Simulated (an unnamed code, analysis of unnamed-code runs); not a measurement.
# Ni_Mg (+1) in a 72-atom cell of MgH2 (P4_2/mnm)

Aim: the structure, spin and electronic states of Ni_Mg in MgH2 (P4_2/mnm) with charge +1. The model is a cell of 72 host atoms with 1 Mg taken out and 1 Ni put in.

Program: the unnamed code. Level of theory: plane-wave PAW DFT, PBEsol+U (4 eV); relaxation and single points of a defect supercell at fixed charge in a uniform background. Results are calculated unless marked as measured.

### 1. Set-up

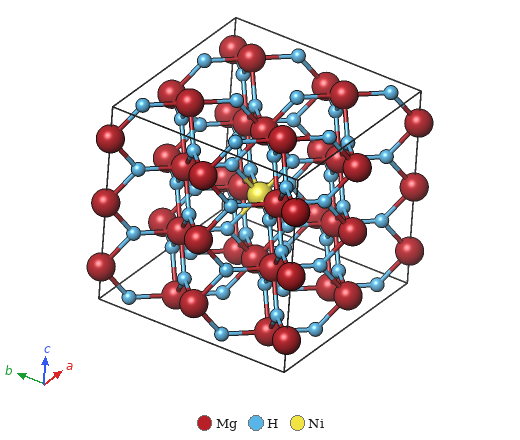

The starting structure, seen from a free direction (magnesium red, hydrogen blue, nickel yellow). Some periodic images of atoms are drawn too.

The cell holds 72 atoms: 23 Mg, 48 H and 1 Ni. Cell: a = 8.954 Å, b = 8.954 Å, c = 9.023 Å, α = 90.0°, β = 90.0°, γ = 90.0°. It derives from MgH2 (space group P4_2/mnm). Nearest the centre at fractional (0.500, 0.500, 0.667): Ni68 at 0.00 Å, H71 at 1.93 Å, H15 at 1.93 Å, H28 at 1.95 Å, H48 at 1.95 Å, H34 at 1.95 Å, H54 at 1.95 Å, Mg62 at 3.01 Å. The cell carries charge +1.

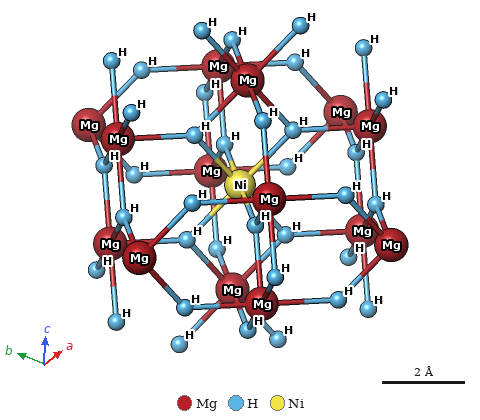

The atoms within 5 Å of the centre.

The host's dielectric constants go in as inputs: (4.16, 4.16, 4.21) for the electrons alone, (11.89, 11.89, 8.50) with the ions, computed on the host (DFPT, PBEsol).

The cell's shortest repeat is 9.0 Å.

The total moment is held at 1 μB.

### 2. Relaxing the atoms, PBEsol+U (4 eV)

Each atom starts 0.05 Å or so off its site in a random direction: a symmetric start keeps its symmetry, and would miss off-centre moves and Jahn–Teller distortions. Forces are taken at the zone centre alone. The cell holds 1 electron fewer than the neutral one, with a uniform background that keeps it neutral on the whole. The electron count is odd, so at least one spin is unpaired; this run locks the moment at 1 μB.

The input, qp1_M1.relax_smeared/input.yaml:

```yaml
crystal:
  lattice:
    - [8.95437022, 0.0, 0.0]
    - [0.0, 8.95437022, 0.0]
    - [0.0, 0.0, 9.02322211]
  atoms:
    - { symbol: Mg, position: [0.25, 0.25, 0.16666667] }
    - { symbol: Mg, position: [0.0, 0.0, 0.0] }
    - { symbol: H, position: [0.34777188, 0.34777188, 0.0] }
    - { symbol: H, position: [0.40222812, 0.09777188, 0.16666667] }
    - { symbol: H, position: [0.15222812, 0.15222812, 0.0] }
    - { symbol: H, position: [0.09777188, 0.40222812, 0.16666667] }
    - { symbol: Mg, position: [0.25, 0.25, 0.5] }
    - { symbol: Mg, position: [0.0, 0.0, 0.33333333] }
    - { symbol: H, position: [0.34777188, 0.34777188, 0.33333333] }
    - { symbol: H, position: [0.40222812, 0.09777188, 0.5] }
    - { symbol: H, position: [0.15222812, 0.15222812, 0.33333333] }
    - { symbol: H, position: [0.09777188, 0.40222812, 0.5] }
    - { symbol: Mg, position: [0.25, 0.25, 0.83333333] }
    - { symbol: Mg, position: [0.0, 0.0, 0.66666667] }
    - { symbol: H, position: [0.34777188, 0.34777188, 0.66666667] }
    - { symbol: H, position: [0.40222812, 0.09777188, 0.83333333] }
    - { symbol: H, position: [0.15222812, 0.15222812, 0.66666667] }
    - { symbol: H, position: [0.09777188, 0.40222812, 0.83333333] }
    - { symbol: Mg, position: [0.25, 0.75, 0.16666667] }
    - { symbol: Mg, position: [0.0, 0.5, 0.0] }
    - { symbol: H, position: [0.34777188, 0.84777188, 0.0] }
    - { symbol: H, position: [0.40222812, 0.59777188, 0.16666667] }
    - { symbol: H, position: [0.15222812, 0.65222812, 0.0] }
    - { symbol: H, position: [0.09777188, 0.90222812, 0.16666667] }
    - { symbol: Mg, position: [0.25, 0.75, 0.5] }
    - { symbol: Mg, position: [0.0, 0.5, 0.33333333] }
    - { symbol: H, position: [0.34777188, 0.84777188, 0.33333333] }
    - { symbol: H, position: [0.40222812, 0.59777188, 0.5] }
    - { symbol: H, position: [0.15222812, 0.65222812, 0.33333333] }
    - { symbol: H, position: [0.09777188, 0.90222812, 0.5] }
    - { symbol: Mg, position: [0.25, 0.75, 0.83333333] }
    - { symbol: Mg, position: [0.0, 0.5, 0.66666667] }
    - { symbol: H, position: [0.34777188, 0.84777188, 0.66666667] }
    - { symbol: H, position: [0.40222812, 0.59777188, 0.83333333] }
    - { symbol: H, position: [0.15222812, 0.65222812, 0.66666667] }
    - { symbol: H, position: [0.09777188, 0.90222812, 0.83333333] }
    - { symbol: Mg, position: [0.75, 0.25, 0.16666667] }
    - { symbol: Mg, position: [0.5, 0.0, 0.0] }
    - { symbol: H, position: [0.84777188, 0.34777188, 0.0] }
    - { symbol: H, position: [0.90222812, 0.09777188, 0.16666667] }
    - { symbol: H, position: [0.65222812, 0.15222812, 0.0] }
    - { symbol: H, position: [0.59777188, 0.40222812, 0.16666667] }
    - { symbol: Mg, position: [0.75, 0.25, 0.5] }
    - { symbol: Mg, position: [0.5, 0.0, 0.33333333] }
    - { symbol: H, position: [0.84777188, 0.34777188, 0.33333333] }
    - { symbol: H, position: [0.90222812, 0.09777188, 0.5] }
    - { symbol: H, position: [0.65222812, 0.15222812, 0.33333333] }
    - { symbol: H, position: [0.59777188, 0.40222812, 0.5] }
    - { symbol: Mg, position: [0.75, 0.25, 0.83333333] }
    - { symbol: Mg, position: [0.5, 0.0, 0.66666667] }
    - { symbol: H, position: [0.84777188, 0.34777188, 0.66666667] }
    - { symbol: H, position: [0.90222812, 0.09777188, 0.83333333] }
    - { symbol: H, position: [0.65222812, 0.15222812, 0.66666667] }
    - { symbol: H, position: [0.59777188, 0.40222812, 0.83333333] }
    - { symbol: Mg, position: [0.75, 0.75, 0.16666667] }
    - { symbol: Mg, position: [0.5, 0.5, 0.0] }
    - { symbol: H, position: [0.84777188, 0.84777188, 0.0] }
    - { symbol: H, position: [0.90222812, 0.59777188, 0.16666667] }
    - { symbol: H, position: [0.65222812, 0.65222812, 0.0] }
    - { symbol: H, position: [0.59777188, 0.90222812, 0.16666667] }
    - { symbol: Mg, position: [0.75, 0.75, 0.5] }
    - { symbol: Mg, position: [0.5, 0.5, 0.33333333] }
    - { symbol: H, position: [0.84777188, 0.84777188, 0.33333333] }
    - { symbol: H, position: [0.90222812, 0.59777188, 0.5] }
    - { symbol: H, position: [0.65222812, 0.65222812, 0.33333333] }
    - { symbol: H, position: [0.59777188, 0.90222812, 0.5] }
    - { symbol: Mg, position: [0.75, 0.75, 0.83333333] }
    - { symbol: Ni, position: [0.5, 0.5, 0.66666667], spin: 1.0 }
    - { symbol: H, position: [0.84777188, 0.84777188, 0.66666667] }
    - { symbol: H, position: [0.90222812, 0.59777188, 0.83333333] }
    - { symbol: H, position: [0.65222812, 0.65222812, 0.66666667] }
    - { symbol: H, position: [0.59777188, 0.90222812, 0.83333333] }
  host:
    repeats: [2, 2, 3]
    atoms:
      - { symbol: Mg, position: [0.5, 0.5, 0.5] }
      - { symbol: Mg, position: [0.0, 0.0, 0.0] }
      - { symbol: H, position: [0.69554375, 0.69554375, 0.0] }
      - { symbol: H, position: [0.80445625, 0.19554375, 0.5] }
      - { symbol: H, position: [0.30445625, 0.30445625, 0.0] }
      - { symbol: H, position: [0.19554375, 0.80445625, 0.5] }
total_charge: 1
basis:
  ecutwfc: 420
  xc_grid: 2
hamiltonian:
  xc: pbesol
  hubbard: { sites: [{ species: Ni, l: d, u_eff: 4.0 }] }
kpoints:
  mp_grid: { grid: [1, 1, 1] }
magnetization:
  spin_polarized: true
  initial_magnetization: 1
  spin_locking: { lock_magnetization: hard }
scf:
  occupations: { method: fermi_dirac, width: 0.01 }
  max_iter: 80
output:
  forces: true
  charged_corrections:
    epsilon: [4.16, 4.16, 4.21]
    static_epsilon: [11.89, 11.89, 8.5]
    defect_position: [0.5, 0.5, 0.666667]
relax:
  f_tol: 0.01
  max_steps: 80
  random_displacement: { amplitude: 0.05, seed: 9596 }
checkpoint:
  write: "../qp1_M1.relax_smeared.run"
  compress: false
  write_wavefunctions: true
  write_every: 100000
```

On the command line:

```console
$ dft run input.yaml --threads 4 --pin off --max-ram 7536MiB --backend cpu --events-out ev --progress --plain --runs-dir out
```

Numbers of over 12 decimals in the logs are rounded to 6 here.

The log of the run:

```text
[... repeated set-up lines and file paths are left out, and long positions are rounded to six places ...]
Mg: projections on atomic orbitals take those of the free atom [He] 2s2 2p6 3s2, of charge +0.00 (hamiltonian.pseudopotentials.projection_atoms); the dataset's partial waves leave at most 2.0e-8 of an orbital's norm unspanned inside its sphere
H: projections on atomic orbitals take those of the free atom 1s1, of charge +0.00 (hamiltonian.pseudopotentials.projection_atoms); the dataset's partial waves leave at most 1.2e-11 of an orbital's norm unspanned inside its sphere
Ni: projections on atomic orbitals take those of the free atom [Ne] 3s2 3p6 3d8 4s2, of charge +0.00 (hamiltonian.pseudopotentials.projection_atoms); the dataset's partial waves leave at most 1.6e-6 of an orbital's norm unspanned inside its sphere
Engine: dft, aarch64-unknown-linux-gnu
Pseudopotentials: kind: paw
Pseudopotential: Mg, paw, valence charge 10, recommended cutoff 420 eV (normal), Mg.paw
Pseudopotential: H, paw, valence charge 1, recommended cutoff 420 eV (normal), H.paw
Pseudopotential: Ni, paw, valence charge 18, recommended cutoff 420 eV (normal), Ni.paw
Functional definition: PBEsol
  exchange = pbesol_x
  correlation = pbesol_c
Crystal: 72 atoms, lattice volume = 723.489 Å³
Basis set: ecut = 420 eV, 14111 PW (Γ), exchange–correlation on 120×120×128 points (8 copies of the dense FFT grid, shifted against one another)
Bands: 220, of which v1, the nominal top of the filled ones, is band 148 counted from 1 (147 counted from 0)
Symmetry: 1 space group operations
k-points: 1
Non-local potential: Mg, projectors of the file, l = 0: 3, l = 1: 2, l = 2: 1
Non-local potential: H, projectors of the file, l = 0: 2, l = 1: 1
Non-local potential: Ni, projectors of the file, l = 0: 3, l = 1: 2, l = 2: 3, l = 3: 1
PAW form: soft (Blöchl's): semilocal exchange-correlation on the pseudo side does not see the compensation charge
PAW frozen core: Mg, regenerated for the run's functional, and the local potential with it (the file was generated under x = pbe(κ = 0.804, μ = 0.219515), c = pbe(β = 0.066725))
PAW frozen core: Ni, regenerated for the run's functional, and the local potential with it (the file was generated under x = pbe(κ = 0.804, μ = 0.219515), c = pbe(β = 0.066725))
PAW one-centre angular grid: Mg, 110 points (default); XC on 64 Gauss nodes
PAW one-centre angular grid: H, 110 points (default); XC on 64 Gauss nodes
PAW one-centre angular grid: Ni, 590 points (default); XC on 64 Gauss nodes
Initial density: superposition of atomic densities (chi_scale 0.1, normalization cell, long waves kept (reshape's long-wave potential 0.40 eV rms))
Starting moments: Σ|m| = 1 μB on 1 of 72 sites
Initial wavefunctions: pseudopotential atomic-orbital guess
Functional: x = pbesol(κ = 0.804, μ = 0.123457), c = pbesol(β = 0.046)
SCF iter   1: F=—  HF=-50560.988672 eV  |F-HF|=—  |Δ(HF+E_count)|=         —  Δρ=6.73e-2 (↑5.91e-2 ↓6.73e-2)  dr2=1.11e2  dr2_m=4.77e-1  M=1.000 μB ∫|m|=1.715 μB  β_m=0.30  ethr=3.10e-3  ⟨swp⟩=6.0  Hψ=1741  notcnv=0  defer=31
preconditioner: auto → Resta (q_TF=auto, 2.349 Å⁻¹)  ε∞=2.9  [insulator: Δε(μ)=0.060 eV  Ē_g=10.061 eV  σ=0.010 eV  W_gap=0.91  n_scr=170 (ndim 8)  ℏωp=14.0 eV  f_vac=0.000  D(μ)=9.04/eV (n_scr^D=32)  ε∞_Penn≈2.9]
spin=Collinear: Resta preconditioning applied to the charge; magnetization (m = ρ↑ − ρ↓) channel mixes plain (no charge-response kernel on spin).
SCF iter   2: F=—  HF=-50556.074079 eV  |F-HF|=—  |Δ(HF+E_count)|=    4.91e0  Δρ=7.04e-2 (↑4.25e-2 ↓7.04e-2)  dr2=6.79e1  dr2_m=1.81e0  M=1.000 μB ∫|m|=1.055 μB  β_m=0.26  ethr=3.10e-3  ⟨swp⟩=4.0  Hψ=930  notcnv=0  defer=134
SCF iter   3: F=—  HF=-50546.864659 eV  |F-HF|=—  |Δ(HF+E_count)|=    9.21e0  Δρ=2.29e-2 (↑2.22e-2 ↓2.29e-2)  dr2=1.40e1  dr2_m=9.49e-2  M=1.000 μB ∫|m|=1.373 μB  β_m=0.26  ethr=3.10e-3  ⟨swp⟩=3.5  Hψ=869  notcnv=0  defer=134
SCF iter   4: F=—  HF=-50543.862916 eV  |F-HF|=—  |Δ(HF+E_count)|=    3.00e0  Δρ=1.43e-2 (↑1.11e-2 ↓1.43e-2)  dr2=4.68e0  dr2_m=7.73e-2  M=1.000 μB ∫|m|=1.537 μB  β_m=0.41  ethr=3.10e-3  ⟨swp⟩=2.0  Hψ=541  notcnv=0  defer=136
SCF iter   5: F=—  HF=-50542.946685 eV  |F-HF|=—  |Δ(HF+E_count)|=   9.16e-1  Δρ=3.97e-3 (↑3.97e-3 ↓3.09e-3)  dr2=9.26e-2  dr2_m=4.42e-2  M=1.000 μB ∫|m|=1.705 μB  β_m=0.71  ethr=1.59e-3  ⟨swp⟩=3.0  Hψ=513  notcnv=0  defer=135
SCF iter   6: F=—  HF=-50543.393014 eV  |F-HF|=—  |Δ(HF+E_count)|=         —  Δρ=8.88e-3 (↑8.88e-3 ↓5.54e-3)  dr2=7.32e-1  dr2_m=2.82e-1  M=1.000 μB ∫|m|=1.701 μB  β_m=1.00  ethr=3.14e-5  ⟨swp⟩=3.5  Hψ=819  notcnv=0  defer=135
Mixer restart at iter 6: flushing history
SCF iter   7: F=—  HF=-50543.224022 eV  |F-HF|=—  |Δ(HF+E_count)|=   1.69e-1  Δρ=9.03e-3 (↑9.03e-3 ↓2.76e-3)  dr2=1.13e0  dr2_m=1.36e-1  M=1.000 μB ∫|m|=1.970 μB  β_m=0.71  ethr=1.69e-5  ⟨swp⟩=4.5  Hψ=824  notcnv=0  defer=135
SCF iter   8: F=—  HF=-50543.082198 eV  |F-HF|=—  |Δ(HF+E_count)|=   1.42e-1  Δρ=7.70e-3 (↑4.25e-3 ↓7.70e-3)  dr2=7.67e-1  dr2_m=4.51e-2  M=1.000 μB ∫|m|=1.957 μB  β_m=0.68  ethr=1.69e-5  ⟨swp⟩=5.0  Hψ=898  notcnv=0  defer=135
[...]
relax step  12: F+E_penalty+E_count = -50545.78773076 eV  Δ(F+E_penalty+E_count) = -5.170e-3 eV  max|allowed force component| = 3.369e-2 eV/Å  Δτ_max = 0.0242 Å  (8 SCF iters, accepted)
relax step  13: F+E_penalty+E_count = -50545.78702498 eV  Δ(F+E_penalty+E_count) = +7.058e-4 eV  max|allowed force component| = 4.496e-2 eV/Å  Δτ_max = 0.0250 Å  (8 SCF iters, dr2 threshold 1.37e-7 eV, rejected (line search))
[...]
relax step  14: F+E_penalty+E_count = -50545.78872360 eV  Δ(F+E_penalty+E_count) = -9.928e-4 eV  max|allowed force component| = 7.056e-3 eV/Å  Δτ_max = 0.0086 Å  (8 SCF iters, accepted)
NSCF: frozen V_eff on 1 k-points
the search or the solves at the SCF's close seem to have found levels that the self-consistency loop had missed (the run counts 2). By its estimate they hold under 1e-12 electrons; where the run keeps them, the occupations were computed again with them
SCF converged after 8 iterations
Stability checked in part: among states of this total moment the steps that led to this state did not find it unstable. No probe was made; neither looks for a lower state of another moment (fixed_total_moment; see scf.lower_state_search)
Magnetization: 1.0000 μB (148.0000 up, 147.0000 down)
Absolute magnetization: 1.1517 μB (∫|ρ↑−ρ↓|, with the PAW one-centre terms)
Spin contamination: 0.0075 ħ² per cell (⟨S²⟩ above its minimum at these occupations)
Per-site moments (μB) at R_I (Å): [(-4.028363264348832e-5, 0.794885), (7.706115692777274e-5, 0.799501), (-0.000421787, 0.783462), [... 69 left out ...]
Free energy (F): -50545.788724 eV
Harris-Foulkes:  -50545.788724 eV  (|F-HF|=3.03e-9)
Internal energy: -50545.788724 eV  (E = F + TS)
E sigma→0 (E₀):  -50545.788724 eV
Fermi energy:    3.784785 (↑ 3.784785, ↓ 3.138411) eV
--- Per-component energies (eV) ---
  E_band       = -9132.084837
  E_kinetic    = 2678.942575
  E_local      = -45183.852636  (includes V_loc(G=0)·N_el)
  E_nonlocal   = 2900.858748
  E_hartree    = 16579.392640
  E_xc         = -1167.129907
  E_vxc        = -1516.351437  (∫ρ·V_xc dr)
  E_hubbard    = 1.593763  (on-site DFT+U / exact-exchange correction)
  E_vhub       = -14.277291  (the Hubbard potential's part of the band-sum identity)
  E_paw        = -8079.180889  (= ΣΔE_a)
  E_vpaw       = -1156.125999  (= ΣTr[D̂ρ^β])
  E_aug_tail   = -0.059496  (compensation charges beyond the density's cutoff)
  E_ewald      = -18277.904641
  E_core_change = 1.551121  (= ΣΔE_core)
  E_smearing   = -0.000000  (= −TS)
  E_closure    = 0.000000  (closes the sum)
  E_deformation_potential = 10.218183  (in the stress; not in F)
  Σ components = -50545.788724   (vs F -50545.788724, Δ=0.00e0)
--- Forces (eV/Å), atoms counted from 1 ---
  atom   1  Mg     0.00023226    -0.00011797     0.00026821
  atom   2  Mg    -0.00128304    -0.00023059     0.00102203
  [... 12 atoms left out ...]
  atom  15  H      0.00705612     0.00600293    -0.00031548
  [... 12 atoms left out ...]
  atom  28  H      0.00089634    -0.00085384     0.00190920
  [... 5 atoms left out ...]
  atom  34  H      0.00104200    -0.00019567     0.00094114
  [... 13 atoms left out ...]
  atom  48  H     -0.00090426     0.00014186     0.00055635
  [... 2 atoms left out ...]
  atom  51  H      0.00303505    -0.00037143    -0.00119710
  [... 2 atoms left out ...]
  atom  54  H     -0.00086459     0.00065829    -0.00137307
  [... 1 atom left out ...]
  atom  56  Mg    -0.00236073     0.00114418    -0.00485942
  [... 5 atoms left out ...]
  atom  62  Mg     0.00071391    -0.00210996     0.00509123
  [... 5 atoms left out ...]
  atom  68  Ni    -0.00470119    -0.00451037     0.00002498
  [... 2 atoms left out ...]
  atom  71  H     -0.00095792    -0.00173577     0.00012766
  [... 1 atom left out ...]
  max |Σ_I F_I| component: 8.26e-6 eV/Å
--- Charged-cell corrections in eV (Makov–Payne, q = +1.000 e, ε = [11.890, 11.890, 8.500]) ---
  F (periodic)     = -50545.788724  (uncorrected; the corrections below are reported, never added to it)
  E_corr1          = +0.211756  (monopole, q²α_M/2ε̄L, of the cell on which ε is isotropic)
  F Makov-Payne    = -50545.576968  (F + E_corr1; no measured alignment; for a localised charge, not one spread in a band: unchecked)
  no potential alignment in this run, which stands beside a crystal: run the host's input off dft write-host-input, and read the two finished runs by dft place-levels (neither reads a slab, a wire or a sheet, whose cell leaves a vacuum)
--- Band table (eV) ---
  k-point 0 ↑: bands = ["-99.9494", "-71.4872", "-71.4858", "-71.3742", [... 212 left out ...] "13.8103", "13.8181", "13.8695", "13.8749"]
  k-point 0 ↓: bands = ["-99.2270", "-71.4825", "-71.4810", "-71.3739", [... 212 left out ...] "13.8278", "13.8330", "13.8987", "13.9162"]
Occupation matrices written to <dir>
--- The result so far, ahead of a search for a lower minimum behind the relaxation; the run's own can be another ---
--- Relaxed structure (14 steps of the walk, 10 accepted, 0 SCFs on fresh bases) ---
  F+E_penalty+E_count = -50545.78872360 eV   max|allowed force component| = 7.056e-3 eV/Å
  atoms:
    - { symbol: Mg, position: [0.250634, 0.250221, 0.167024] }
    - { symbol: Mg, position: [-0.003000, 0.003393, 0.001207] }
    [... 12 atoms left out ...]
    - { symbol: H, position: [0.377622, 0.377245, 0.667024] }
    [... 12 atoms left out ...]
    - { symbol: H, position: [0.409470, 0.590652, 0.526503] }
    [... 5 atoms left out ...]
    - { symbol: H, position: [0.412950, 0.587260, 0.786303] }
    [... 13 atoms left out ...]
    - { symbol: H, position: [0.587796, 0.412641, 0.547554] }
    [... 2 atoms left out ...]
    - { symbol: H, position: [0.856295, 0.340884, 0.666333] }
    [... 2 atoms left out ...]
    - { symbol: H, position: [0.591126, 0.409086, 0.807435] }
    [... 1 atom left out ...]
    - { symbol: Mg, position: [0.507970, 0.492500, -0.004831] }
    [... 5 atoms left out ...]
    - { symbol: Mg, position: [0.492988, 0.507542, 0.338813] }
    [... 5 atoms left out ...]
    - { symbol: Ni, position: [0.500302, 0.499878, 0.666959] }
    [... 2 atoms left out ...]
    - { symbol: H, position: [0.622775, 0.622491, 0.666976] }
    [... 73 atoms left out ...]
```

The job ended after 1.9 min (4 threads of Arm Neoverse V2, shared host; peak memory 1.2 GiB; 7.3 min of CPU time).

(Part 1 of 2 ends here.)

[Logs are printed without paths, hosts, clocks, repeated set-up lines and the standing remarks that a program may print on its own settings, such as how far it seeks lower states.]

[Hosts, paths, dates, database ids (printed as entryN), source tags and the programs' standing remarks are cut or masked in the printed files.]

[A defect's name tells the site on which it was built; relaxed atoms can leave that site.]

[For some hosts the program warned that the k-mesh of the response run may be too coarse for force constants and the static dielectric constant; such warnings are not shown here.]
